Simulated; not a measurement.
# How the magnetic order of NiPt melts

NiPt, trigonal, space group R3̄m (No. 166); a = 2.707 Å and c = 12.689 Å. Classical Heisenberg spins (512 of them), simulated by Monte Carlo with exchange couplings computed with PBEsol.

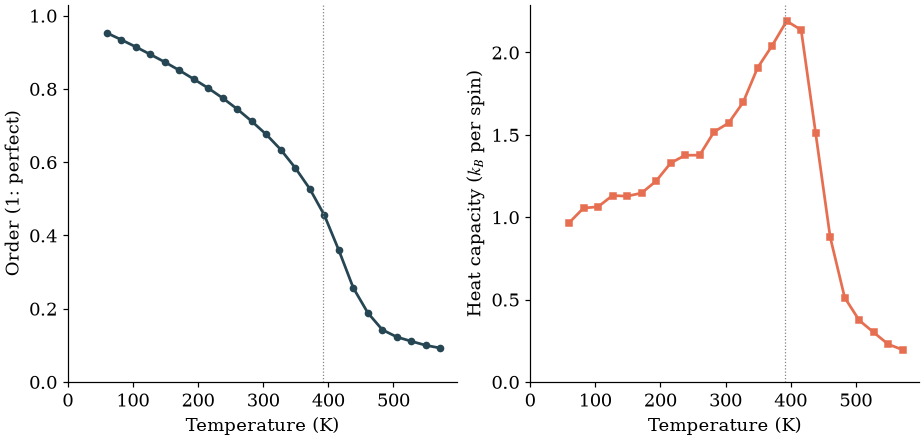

The heat capacity peaks near 391 K, where the ferromagnetic order breaks down. Mean-field theory with the same couplings puts the transition at 500 K, about 30 % higher, because it leaves out the fluctuations of neighbouring spins. Couplings and temperature belong to the order that was computed; the real material may order differently. Above the peak a little order remains because the simulated piece of crystal is finite, and the scatter of the points is statistical. Towards low temperature the heat capacity tends to one k_B per spin, not to zero: the spins are classical vectors.

The structure is taken as given: this run doesn't tell whether it is the form that the compound takes at room conditions.

Measured cost: 22 min on 4 threads of Intel Xeon Platinum 8488C (Sapphire Rapids), shared host (SCF, exchange couplings and bands, from a saved state, PBEsol, spin-polarised, NiPt, 2 atoms, k-mesh 18×18×18, cutoff 420 eV). The earlier runs whose files it reads are not counted.
